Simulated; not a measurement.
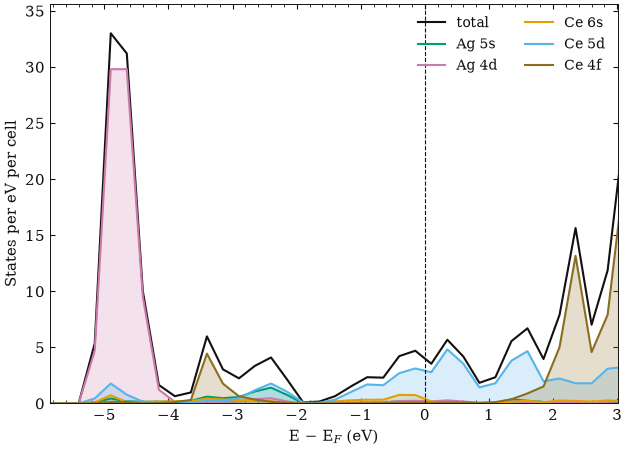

Density of states. Energies are counted from the Fermi level. The partial curves are projected on Löwdin-orthogonalised atomic shells.

System: CeAg, space group Pm-3m, 4 atoms in the cell, a database entry, rescaled; a = 7.52 Å, b = 3.76 Å, c = 3.76 Å, α = 90.00°, β = 90.00°, γ = 90.00°.

Method: DFT with PBE, PAW plane waves, U = 6.31 eV, J = 0.72 eV on Ce f, spin-polarised, 3×6×6 k mesh, Fermi-Dirac smearing of 0.1 eV.

Q: Metal or insulator, and how many states lie at the Fermi level?

A: It is a metal. The density of states at the Fermi level is about 4.1 per eV and cell (mean within 0.25 eV), or 1 per atom.

Q: What carries the states at the Fermi level?

A: By projected weight, the states within 0.3 eV of the Fermi level are Ce 5d (75 %) and Ce 6s (10 %).

This magnetic state lies 4 meV an atom above the lowest one found.

The run behind this (4 atoms in its input) took 3.4 min on one thread (processor not recorded). The program was a development build.
